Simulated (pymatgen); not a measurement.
# X-ray and neutron powder patterns of Ba₂SiO₄

Ba₂SiO₄ (space group Pnma, No. 62); a = 7.513 Å, b = 5.772 Å and c = 10.225 Å. Both patterns were computed from this one structure by kinematic theory, for Cu Kα radiation (1.5418 Å) and neutrons of 1.622 Å (nuclear scattering alone). The axis d doesn’t depend on the wavelength, so lines of the same planes stand at the same place.

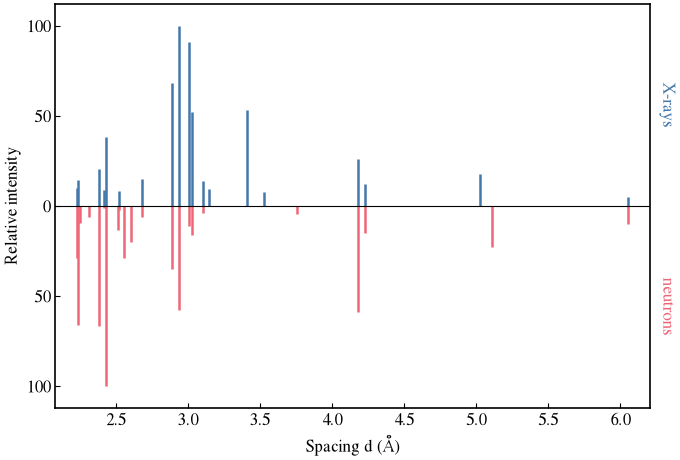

In the range that both cover, (013) (d = 2.935 Å) is the strongest line with X-rays and (301) (d = 2.432 Å) with neutrons. (301) goes from 38 % with X-rays to 100 % with neutrons. (211) goes from 91 % with X-rays to 11 % with neutrons. X-rays scatter from electrons, so Ba with 56 of them outweighs O with 8, and the atoms' scattering falls off towards small d. Neutrons scatter from nuclei, without such a fall-off, and with scattering lengths that have nothing to do with the number of electrons: 5.1 fm for Ba, 4.1 fm for Si and 5.8 fm for O. The X-ray pattern was computed with B factors of 0.3 to 0.7 Å², the neutron pattern with B factors of 1.2 to 1.9 Å². Both patterns are scaled to their strongest line in the range shown; lines under about 2 % are missing.

What the underlying runs cost (pymatgen, Ba2SiO4), all on 1 thread of Arm Neoverse V1, shared host:

| run | wall time |
| --- | --- |
| X-ray powder pattern | 1.5 s |
| neutron powder pattern | 1.5 s |
